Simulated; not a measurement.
# O_i (6-fold void) in LiLaO2 (P2_1/c), charge −2

How does the lattice of LiLaO2 (P2_1/c) respond to O_i (6-fold void) at charge −2, and which states lie at the filling edge? The model is a cell of 64 host atoms with 1 O put in.

Calculated with an electronic-structure code; plane-wave PAW DFT, PBEsol; relaxation and single points of a defect supercell at fixed charge in a uniform background.

## (1) Starting point

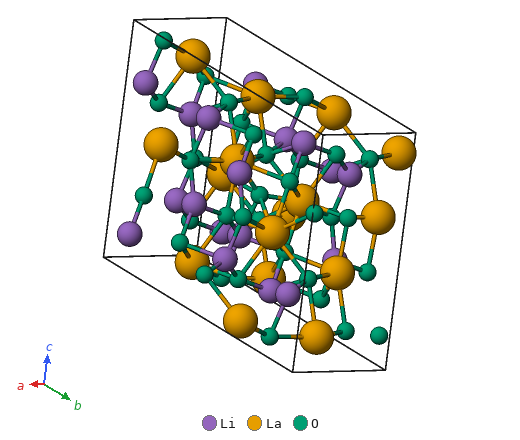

The cell as given, slightly off an axis (lithium purple, lanthanum orange, oxygen teal). Bonds to atoms that aren't drawn are left out. Some periodic images of atoms are drawn too.

The cell holds 65 atoms: 16 Li, 16 La and 33 O. Its edges and angles: a = 10.981 Å, b = 9.563 Å, c = 10.981 Å, α = 111.2°, β = 111.8°, γ = 111.1°. It derives from LiLaO2 (space group P2_1/c). Nearest the centre at fractional (0.166, 0.562, 0.500): O65 at 0.00 Å, Li5 at 2.01 Å, O61 at 2.02 Å, O34 at 2.03 Å, La22 at 2.04 Å, O46 at 2.05 Å, La17 at 2.09 Å, O43 at 2.55 Å. The cell carries charge −2.

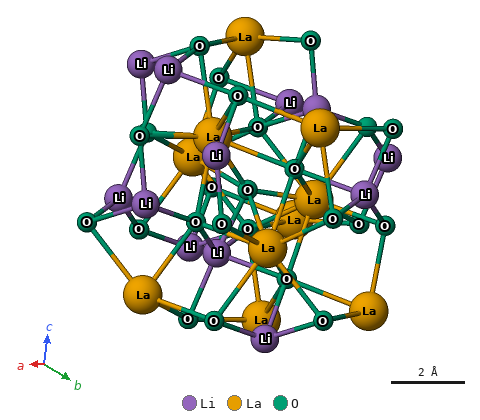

The atoms within 5 Å of the centre.

Screening for the image-charge correction: ε∞ = (4.50, 4.58, 4.51), ε0 = principal values (19.87, 20.07, 24.42), from a response run on this crystal (DFPT, PBEsol) at that run's own cell.

The cell's shortest repeat is 9.6 Å.

## (2) Relaxing the atoms, PBEsol

Each atom starts 0.05 Å or so off its site in a random direction. Forces are taken at one point at (¼, ¼, ¼). The cell holds 2 electrons more than the neutral one, with a uniform background that keeps it neutral on the whole.

Input file qm2.relax/input.yaml:

```yaml
crystal:
  lattice:
    - [-7.10172383, 6.15869257, 5.67639954]
    - [4.55785073, -6.15869257, 5.72242795]
    - [7.10172383, 6.15869257, -5.67639954]
  atoms:
    - { symbol: Li, position: [0.33570452, 0.3238903, 0.34722589] }
    - { symbol: Li, position: [0.33570452, 0.8238903, 0.84722589] }
    - { symbol: Li, position: [0.83570452, 0.3238903, 0.84722589] }
    - { symbol: Li, position: [0.83570452, 0.8238903, 0.34722589] }
    - { symbol: Li, position: [0.02333559, 0.4261097, 0.26181421] }
    - { symbol: Li, position: [0.02333559, 0.9261097, 0.76181421] }
    - { symbol: Li, position: [0.52333559, 0.4261097, 0.76181421] }
    - { symbol: Li, position: [0.52333559, 0.9261097, 0.26181421] }
    - { symbol: Li, position: [0.16429548, 0.1761097, 0.65277411] }
    - { symbol: Li, position: [0.16429548, 0.6761097, 0.15277411] }
    - { symbol: Li, position: [0.66429548, 0.1761097, 0.15277411] }
    - { symbol: Li, position: [0.66429548, 0.6761097, 0.65277411] }
    - { symbol: Li, position: [0.47666441, 0.0738903, 0.73818579] }
    - { symbol: Li, position: [0.47666441, 0.5738903, 0.23818579] }
    - { symbol: Li, position: [0.97666441, 0.0738903, 0.23818579] }
    - { symbol: Li, position: [0.97666441, 0.5738903, 0.73818579] }
    - { symbol: La, position: [0.31346854, 0.49787746, 0.61403179] }
    - { symbol: La, position: [0.31346854, 0.99787746, 0.11403179] }
    - { symbol: La, position: [0.81346854, 0.49787746, 0.11403179] }
    - { symbol: La, position: [0.81346854, 0.99787746, 0.61403179] }
    - { symbol: La, position: [0.11615433, 0.25212254, 0.06559107] }
    - { symbol: La, position: [0.11615433, 0.75212254, 0.56559107] }
    - { symbol: La, position: [0.61615433, 0.25212254, 0.56559107] }
    - { symbol: La, position: [0.61615433, 0.75212254, 0.06559107] }
    - { symbol: La, position: [0.18653146, 0.00212254, 0.38596821] }
    - { symbol: La, position: [0.18653146, 0.50212254, 0.88596821] }
    - { symbol: La, position: [0.68653146, 0.00212254, 0.88596821] }
    - { symbol: La, position: [0.68653146, 0.50212254, 0.38596821] }
    - { symbol: La, position: [0.38384567, 0.24787746, 0.93440893] }
    - { symbol: La, position: [0.38384567, 0.74787746, 0.43440893] }
    - { symbol: La, position: [0.88384567, 0.24787746, 0.43440893] }
    - { symbol: La, position: [0.88384567, 0.74787746, 0.93440893] }
    - { symbol: O, position: [0.12729314, 0.05250471, 0.16469353] }
    - { symbol: O, position: [0.12729314, 0.55250471, 0.66469353] }
    - { symbol: O, position: [0.62729314, 0.05250471, 0.66469353] }
    - { symbol: O, position: [0.62729314, 0.55250471, 0.16469353] }
    - { symbol: O, position: [0.11218881, 0.19749529, 0.82478842] }
    - { symbol: O, position: [0.11218881, 0.69749529, 0.32478842] }
    - { symbol: O, position: [0.61218881, 0.19749529, 0.32478842] }
    - { symbol: O, position: [0.61218881, 0.69749529, 0.82478842] }
    - { symbol: O, position: [0.37270686, 0.44749529, 0.83530647] }
    - { symbol: O, position: [0.37270686, 0.94749529, 0.33530647] }
    - { symbol: O, position: [0.87270686, 0.44749529, 0.33530647] }
    - { symbol: O, position: [0.87270686, 0.94749529, 0.83530647] }
    - { symbol: O, position: [0.38781119, 0.30250471, 0.17521158] }
    - { symbol: O, position: [0.38781119, 0.80250471, 0.67521158] }
    - { symbol: O, position: [0.88781119, 0.30250471, 0.67521158] }
    - { symbol: O, position: [0.88781119, 0.80250471, 0.17521158] }
    - { symbol: O, position: [0.08328271, 0.18499896, 0.47130777] }
    - { symbol: O, position: [0.08328271, 0.68499896, 0.97130777] }
    - { symbol: O, position: [0.58328271, 0.18499896, 0.97130777] }
    - { symbol: O, position: [0.58328271, 0.68499896, 0.47130777] }
    - { symbol: O, position: [0.28630881, 0.06500104, 0.64828375] }
    - { symbol: O, position: [0.28630881, 0.56500104, 0.14828375] }
    - { symbol: O, position: [0.78630881, 0.06500104, 0.14828375] }
    - { symbol: O, position: [0.78630881, 0.56500104, 0.64828375] }
    - { symbol: O, position: [0.41671729, 0.31500104, 0.52869223] }
    - { symbol: O, position: [0.41671729, 0.81500104, 0.02869223] }
    - { symbol: O, position: [0.91671729, 0.31500104, 0.02869223] }
    - { symbol: O, position: [0.91671729, 0.81500104, 0.52869223] }
    - { symbol: O, position: [0.21369119, 0.43499896, 0.35171625] }
    - { symbol: O, position: [0.21369119, 0.93499896, 0.85171625] }
    - { symbol: O, position: [0.71369119, 0.43499896, 0.85171625] }
    - { symbol: O, position: [0.71369119, 0.93499896, 0.35171625] }
  supercell: [1, 1, 1]
  defects:
    - { interstitial: { symbol: O, position: [0.165651, 0.562447, 0.500362] } }
total_charge: -2
basis:
  ecutwfc: 420
  xc_grid: 2
hamiltonian:
  xc: pbesol
kpoints:
  mp_grid: { grid: [1, 1, 1], shift: [0.25, 0.25, 0.25] }
scf:
  occupations: { method: fixed }
  max_iter: 80
output:
  forces: true
  charged_corrections:
    epsilon: [4.5, 4.58, 4.51]
    static_epsilon: [[20.94, 0.0, 1.74], [0.0, 19.87, 0.0], [1.74, 0.0, 23.55]]
relax:
  f_tol: 0.02
  max_steps: 80
  random_displacement: { amplitude: 0.05, seed: 2180 }
checkpoint:
  write: "../qm2.relax.run"
  compress: false
  write_wavefunctions: true
  write_every: 100000
```

Launch:

```sh
$ dft run input.yaml --threads 4 --pin off --max-ram 7536MiB --backend cpu --events-out ev --progress --plain --runs-dir out
```

Numbers of over 12 decimals in the logs are rounded to 6 here.

The program printed:

```text
[... repeated set-up lines and file paths are left out, and long positions are rounded to six places ...]
Engine: dft, aarch64-unknown-linux-gnu
Pseudopotentials: kind: paw
Pseudopotential: Li, paw, valence charge 3, recommended cutoff 420 eV (normal), Li.paw
Pseudopotential: La, paw, valence charge 11, recommended cutoff 420 eV (normal), La.paw
Pseudopotential: O, paw, valence charge 6, recommended cutoff 420 eV (normal), O.paw
Functional definition: PBEsol
  exchange = pbesol_x
  correlation = pbesol_c
Crystal: 65 atoms, lattice volume = 819.245 Å³
Basis set: ecut = 420 eV, 16015 PW (Γ), exchange–correlation on 150×128×150 points (8 copies of the dense FFT grid, shifted against one another)
Bands: 277, of which v1, the nominal top of the filled ones, is band 212 counted from 1 (211 counted from 0)
Symmetry: 1 space group operations
k-points: 1
Non-local potential: Li, projectors of the file, l = 0: 3, l = 1: 2, l = 2: 1
Non-local potential: La, projectors of the file, l = 0: 3, l = 1: 2, l = 2: 2, l = 3: 3
Non-local potential: O, projectors of the file, l = 0: 2, l = 1: 2, l = 2: 1
PAW form: soft (Blöchl's): semilocal exchange-correlation on the pseudo side does not see the compensation charge
PAW frozen core: La, regenerated for the run's functional, and the local potential with it (the file was generated under x = pbe(κ = 0.804, μ = 0.219515), c = pbe(β = 0.066725))
PAW frozen core: O, regenerated for the run's functional, and the local potential with it (the file was generated under x = pbe(κ = 0.804, μ = 0.219515), c = pbe(β = 0.066725))
PAW one-centre angular grid: Li, 110 points (default); XC on 64 Gauss nodes
PAW one-centre angular grid: La, 590 points (default); XC on 64 Gauss nodes
PAW one-centre angular grid: O, 110 points (default); XC on 64 Gauss nodes
Initial density: superposition of atomic densities (neutral atoms scaled as one to the charged cell's electrons: chi_scale 0, normalization atom), corrected by the library's trained network
Initial wavefunctions: pseudopotential atomic-orbital guess
Functional: x = pbesol(κ = 0.804, μ = 0.123457), c = pbesol(β = 0.046)
SCF iter   1: F=—  HF=-120410.451066 eV  |F-HF|=—  |Δ(HF+E_count)|=         —  Δρ=2.92e-2  dr2=7.29e0  ethr=1.77e-3  ⟨swp⟩=5.0  Hψ=946  notcnv=0  defer=62
preconditioner: auto → Resta (q_TF=auto, 2.445 Å⁻¹)  ε∞=5.2  [insulator: Δε(μ)=1.849 eV  Ē_g=12.044 eV  n_scr=206 (ndim 8)  ℏωp=24.6 eV  f_vac=0.000  ε∞_Penn≈5.2]
SCF iter   2: F=—  HF=-120409.015578 eV  |F-HF|=—  |Δ(HF+E_count)|=    1.44e0  Δρ=1.26e-2  dr2=8.66e-1  ethr=1.72e-3  ⟨swp⟩=3.0  Hψ=476  notcnv=0  defer=61
SCF iter   3: F=—  HF=-120408.843706 eV  |F-HF|=—  |Δ(HF+E_count)|=   1.72e-1  Δρ=4.51e-3  dr2=2.37e-1  ethr=2.04e-4  ⟨swp⟩=3.0  Hψ=474  notcnv=0  defer=63
SCF iter   4: F=—  HF=-120408.823998 eV  |F-HF|=—  |Δ(HF+E_count)|=   1.97e-2  Δρ=5.30e-3  dr2=2.44e-1  ethr=5.59e-5  ⟨swp⟩=4.0  Hψ=408  notcnv=0  defer=63
SCF iter   5: F=—  HF=-120408.789819 eV  |F-HF|=—  |Δ(HF+E_count)|=   3.42e-2  Δρ=1.06e-3  dr2=8.80e-3  ethr=5.59e-5  ⟨swp⟩=3.0  Hψ=468  notcnv=0  defer=63
SCF iter   6: F=—  HF=-120408.789681 eV  |F-HF|=—  |Δ(HF+E_count)|=   1.38e-4  Δρ=4.18e-4  dr2=1.57e-3  ethr=2.07e-6  ⟨swp⟩=3.0  Hψ=407  notcnv=0  defer=63
SCF iter   7: F=—  HF=-120408.789498 eV  |F-HF|=—  |Δ(HF+E_count)|=   1.83e-4  Δρ=1.78e-4  dr2=2.79e-4  ethr=3.71e-7  ⟨swp⟩=2.0  Hψ=372  notcnv=0  defer=63
SCF iter   8: F=—  HF=-120408.789479 eV  |F-HF|=—  |Δ(HF+E_count)|=   1.97e-5  Δρ=5.13e-5  dr2=3.03e-5  ethr=6.57e-8  ⟨swp⟩=3.0  Hψ=462  notcnv=0  defer=63
SCF iter   9: F=-120408.789480 eV  HF=-120408.789481 eV  |F-HF|=1.78e-6  |Δ(HF+E_count)|=   2.66e-6  Δρ=2.05e-5  dr2=3.67e-6  ethr=2.36e-9  ⟨swp⟩=6.0  Hψ=808  notcnv=0
SCF 1 converged in 9 iterations: F = -120408.789480 eV  dr2 = 3.67e-6
  greatest PAW one-centre occupation: 1.000 electrons in one spin orbital (limit 2), on the Li atom at site 4 (counted from 0), in its partial waves of l = 0
relax step   1: F+E_penalty+E_count = -120408.78947963 eV  Δ(F+E_penalty+E_count) = +0.000e0 eV  max|allowed force component| = 5.874e0 eV/Å  Δτ_max = 0.0000 Å  (9 SCF iters, dr2 threshold 1.00e-5 eV, accepted)
[... the SCF cycles and remarks between the steps are left out from here to the last step ...]
relax step   2: F+E_penalty+E_count = -120412.64145017 eV  Δ(F+E_penalty+E_count) = -3.852e0 eV  max|allowed force component| = 2.726e0 eV/Å  Δτ_max = 0.1949 Å  (7 SCF iters, dr2 threshold 1.00e-4 eV, accepted)
relax step   3: F+E_penalty+E_count = -120413.80815441 eV  Δ(F+E_penalty+E_count) = -1.167e0 eV  max|allowed force component| = 9.757e-1 eV/Å  Δτ_max = 0.1949 Å  (6 SCF iters, dr2 threshold 1.00e-4 eV, accepted)
relax step   4: F+E_penalty+E_count = -120414.26726516 eV  Δ(F+E_penalty+E_count) = -4.591e-1 eV  max|allowed force component| = 8.502e-1 eV/Å  Δτ_max = 0.2000 Å  (5 SCF iters, dr2 threshold 1.00e-4 eV, accepted)
relax step   5: F+E_penalty+E_count = -120414.51705087 eV  Δ(F+E_penalty+E_count) = -2.498e-1 eV  max|allowed force component| = 6.856e-1 eV/Å  Δτ_max = 0.2000 Å  (5 SCF iters, dr2 threshold 9.26e-5 eV, accepted)
relax step   6: F+E_penalty+E_count = -120414.66388870 eV  Δ(F+E_penalty+E_count) = -1.468e-1 eV  max|allowed force component| = 3.000e-1 eV/Å  Δτ_max = 0.1955 Å  (5 SCF iters, dr2 threshold 1.00e-4 eV, accepted)
relax step   7: F+E_penalty+E_count = -120414.74171132 eV  Δ(F+E_penalty+E_count) = -7.782e-2 eV  max|allowed force component| = 2.239e-1 eV/Å  Δτ_max = 0.2000 Å  (7 SCF iters, dr2 threshold 1.72e-5 eV, accepted)
relax step   8: F+E_penalty+E_count = -120414.74763720 eV  Δ(F+E_penalty+E_count) = -5.926e-3 eV  max|allowed force component| = 2.103e-1 eV/Å  Δτ_max = 0.0713 Å  (6 SCF iters, dr2 threshold 9.60e-6 eV, accepted)
relax step   9: F+E_penalty+E_count = -120414.77866662 eV  Δ(F+E_penalty+E_count) = -3.103e-2 eV  max|allowed force component| = 8.917e-2 eV/Å  Δτ_max = 0.2000 Å  (5 SCF iters, dr2 threshold 2.47e-5 eV, accepted)
relax step  10: F+E_penalty+E_count = -120414.79127575 eV  Δ(F+E_penalty+E_count) = -1.261e-2 eV  max|allowed force component| = 1.253e-1 eV/Å  Δτ_max = 0.1897 Å  (7 SCF iters, dr2 threshold 1.43e-6 eV, accepted)
relax step  11: F+E_penalty+E_count = -120414.80285048 eV  Δ(F+E_penalty+E_count) = -1.157e-2 eV  max|allowed force component| = 7.215e-2 eV/Å  Δτ_max = 0.0590 Å  (5 SCF iters, dr2 threshold 2.82e-6 eV, accepted)
relax step  12: F+E_penalty+E_count = -120414.80825226 eV  Δ(F+E_penalty+E_count) = -5.402e-3 eV  max|allowed force component| = 3.394e-2 eV/Å  Δτ_max = 0.0205 Å  (6 SCF iters, dr2 threshold 1.73e-6 eV, accepted)
relax step  13: F+E_penalty+E_count = -120414.81014819 eV  Δ(F+E_penalty+E_count) = -1.896e-3 eV  max|allowed force component| = 2.805e-2 eV/Å  Δτ_max = 0.1110 Å  (7 SCF iters, accepted)
relax step  14: F+E_penalty+E_count = -120414.80944545 eV  Δ(F+E_penalty+E_count) = +7.027e-4 eV  max|allowed force component| = 4.398e-2 eV/Å  Δτ_max = 0.1656 Å  (8 SCF iters, rejected (line search))
relax step  15: F+E_penalty+E_count = -120414.81140390 eV  Δ(F+E_penalty+E_count) = -1.256e-3 eV  max|allowed force component| = 7.213e-2 eV/Å  Δτ_max = 0.0828 Å  (7 SCF iters, accepted)
relax step  16: F+E_penalty+E_count = -120414.81331706 eV  Δ(F+E_penalty+E_count) = -1.913e-3 eV  max|allowed force component| = 9.278e-3 eV/Å  Δτ_max = 0.0391 Å  (5 SCF iters, dr2 threshold 3.55e-6 eV, accepted)
relax step  17: F+E_penalty+E_count = -120414.81331763 eV  Δ(F+E_penalty+E_count) = -5.674e-7 eV  max|allowed force component| = 9.391e-3 eV/Å  Δτ_max = 0.0000 Å  (4 SCF iters, accepted)
SCF iter   1: F=—  HF=-120414.813360 eV  |F-HF|=—  |Δ(HF+E_count)|=         —  Δρ=2.89e-4  dr2=6.21e-4  ethr=1.63e-6  ⟨swp⟩=4.0  Hψ=555  notcnv=0  defer=63
SCF iter   2: F=—  HF=-120414.813302 eV  |F-HF|=—  |Δ(HF+E_count)|=   5.79e-5  Δρ=1.57e-4  dr2=1.98e-4  ethr=1.46e-7  ⟨swp⟩=2.0  Hψ=492  notcnv=0  defer=60
SCF iter   3: F=—  HF=-120414.813285 eV  |F-HF|=—  |Δ(HF+E_count)|=   1.69e-5  Δρ=1.06e-4  dr2=9.37e-5  ethr=4.67e-8  ⟨swp⟩=2.0  Hψ=428  notcnv=0  defer=58
SCF iter   4: F=—  HF=-120414.813332 eV  |F-HF|=—  |Δ(HF+E_count)|=   4.72e-5  Δρ=1.81e-5  dr2=2.64e-6  ethr=2.21e-8  ⟨swp⟩=2.0  Hψ=426  notcnv=0  defer=58
SCF iter   5: F=—  HF=-120414.813333 eV  |F-HF|=—  |Δ(HF+E_count)|=   5.88e-7  Δρ=5.88e-6  dr2=2.42e-7  ethr=6.23e-10  ⟨swp⟩=2.0  Hψ=425  notcnv=0  defer=58
SCF iter   6: F=—  HF=-120414.813333 eV  |F-HF|=—  |Δ(HF+E_count)|=   7.25e-8  Δρ=4.81e-6  dr2=1.61e-7  ethr=2.36e-11  ⟨swp⟩=4.0  Hψ=912  notcnv=0
SCF iter   7: F=-120414.813333 eV  HF=-120414.813333 eV  |F-HF|=6.26e-10  |Δ(HF+E_count)|=   2.36e-8  Δρ=6.24e-7  dr2=2.97e-9  ethr=2.36e-11  ⟨swp⟩=2.0  Hψ=887  notcnv=0
SCF 18 converged in 7 iterations: F = -120414.813333 eV  dr2 = 2.97e-9
relax step  18: F+E_penalty+E_count = -120414.81333275 eV  Δ(F+E_penalty+E_count) = -1.512e-5 eV  max|allowed force component| = 8.861e-3 eV/Å  Δτ_max = 0.0210 Å  (7 SCF iters, accepted)
NSCF: frozen V_eff on 1 k-points
the band table was solved once a step of the walk had ended and its energy, with any forces and stress, was formed, with the checks that follow a solve (1425 applications of the Hamiltonian). They found nothing against the state; [...]
SCF converged after 7 iterations
Free energy (F): -120414.813333 eV
Harris-Foulkes:  -120414.813333 eV  (|F-HF|=6.26e-10)
Internal energy: -120414.813333 eV  (E = F + TS)
E sigma→0 (E₀):  -120414.813333 eV
Fermi energy:    9.229671 eV
--- Per-component energies (eV) ---
  E_band       = -1198.623782
  E_kinetic    = 9292.571105
  E_local      = -16350.713564  (includes V_loc(G=0)·N_el)
  E_nonlocal   = 2642.070787
  E_hartree    = 5695.186599
  E_xc         = -4856.073501
  E_vxc        = -5751.567522  (∫ρ·V_xc dr)
  E_paw        = -90614.334535  (= ΣΔE_a)
  E_vpaw       = -2421.437799  (= ΣTr[D̂ρ^β])
  E_aug_tail   = 0.080213  (compensation charges beyond the density's cutoff)
  E_ewald      = -26227.477088
  E_core_change = 3.876652  (= ΣΔE_core)
  E_smearing   = -0.000000  (= −TS)
  E_closure    = -0.000000  (closes the sum)
  E_deformation_potential = -41.486620  (in the stress; not in F)
  Σ components = -120414.813333   (vs F -120414.813333, Δ=0.00e0)
--- Forces (eV/Å), atoms counted from 1 ---
  atom   1  Li     0.00059496     0.00044509    -0.00047611
  atom   2  Li    -0.00091714     0.00150404    -0.00220345
  [... 2 atoms left out ...]
  atom   5  Li     0.00151007     0.00072628    -0.00213568
  [... 11 atoms left out ...]
  atom  17  La     0.00030193     0.00299959    -0.00652803
  [... 4 atoms left out ...]
  atom  22  La    -0.00261890    -0.00253037    -0.00160796
  [... 7 atoms left out ...]
  atom  30  La     0.00312232    -0.00180534    -0.00041923
  [... 3 atoms left out ...]
  atom  34  O      0.00189765    -0.00224563    -0.00274690
  [... 3 atoms left out ...]
  atom  38  O     -0.00310145    -0.00260882     0.00007149
  [... 4 atoms left out ...]
  atom  43  O     -0.00279366     0.00117153    -0.00129768
  [... 2 atoms left out ...]
  atom  46  O      0.00186453     0.00062294     0.00393825
  [... 14 atoms left out ...]
  atom  61  O     -0.00016158    -0.00194234     0.00004179
  [... 3 atoms left out ...]
  atom  65  O     -0.00073459     0.00019422    -0.00101293
  max |Σ_I F_I| component: 3.01e-5 eV/Å
--- Charged-cell corrections in eV (Makov–Payne, q = -2.000 e, ε = [[20.940, 0.000, 1.740], [0.000, 19.870, 0.000], [1.740, 0.000, 23.550]]) ---
  F (periodic)     = -120414.813333  (uncorrected; the corrections below are reported, never added to it)
  E_corr1          = +0.413392  (monopole, q²α_M/2ε̄L, of the cell on which ε is isotropic)
  F Makov-Payne    = -120414.399940  (F + E_corr1; no measured alignment; for a localised charge, not one spread in a band: unchecked)
  no potential alignment in this run, which stands beside a crystal: run the host's input off dft write-host-input, and read the two finished runs by dft place-levels (neither reads a slab, a wire or a sheet, whose cell leaves a vacuum)
--- Band table (eV) ---
  k-point 0: bands = ["-34.1849", "-34.0682", "-34.0484", "-33.9516", [... 269 left out ...] "14.1933", "14.2000", "14.2080", "14.2182"]
--- Relaxed structure (18 steps of the walk, 17 accepted, 0 SCFs on fresh bases) ---
  F+E_penalty+E_count = -120414.81333275 eV   max|allowed force component| = 8.861e-3 eV/Å
  atoms:
    - { symbol: Li, position: [0.337187, 0.308600, 0.342248] }
    - { symbol: Li, position: [0.331557, 0.820226, 0.846860] }
    [... 2 atoms left out ...]
    - { symbol: Li, position: [0.053963, 0.441661, 0.263006] }
    [... 11 atoms left out ...]
    - { symbol: La, position: [0.296305, 0.486746, 0.596512] }
    [... 4 atoms left out ...]
    - { symbol: La, position: [0.106138, 0.728918, 0.555943] }
    [... 7 atoms left out ...]
    - { symbol: La, position: [0.392512, 0.753332, 0.437315] }
    [... 3 atoms left out ...]
    - { symbol: O, position: [0.129275, 0.572559, 0.700403] }
    [... 3 atoms left out ...]
    - { symbol: O, position: [0.110569, 0.692497, 0.320582] }
    [... 4 atoms left out ...]
    - { symbol: O, position: [0.830230, 0.449604, 0.316422] }
    [... 2 atoms left out ...]
    - { symbol: O, position: [0.389225, 0.800847, 0.676639] }
    [... 14 atoms left out ...]
    - { symbol: O, position: [0.257998, 0.448087, 0.343814] }
    [... 3 atoms left out ...]
    - { symbol: O, position: [0.071282, 0.438290, 0.427536] }
```

Elapsed: 2.5 min, on 4 threads of Arm Neoverse V2, shared host; peak memory 1.6 GiB; 9.7 min of CPU time.

[end of part 1 of 2]

[Logs are printed without paths, hosts, clocks, repeated set-up lines and the standing remarks that a program may print on its own settings, such as how far it seeks lower states.]

[Hosts, paths, dates, database ids (printed as entryN), source tags and the programs' standing remarks are cut or masked in the printed files.]

[A defect's name tells the site on which it was built; relaxed atoms can leave that site.]

[For some hosts the program warned that the k-mesh of the response run may be too coarse for force constants and the static dielectric constant; such warnings are not shown here.]
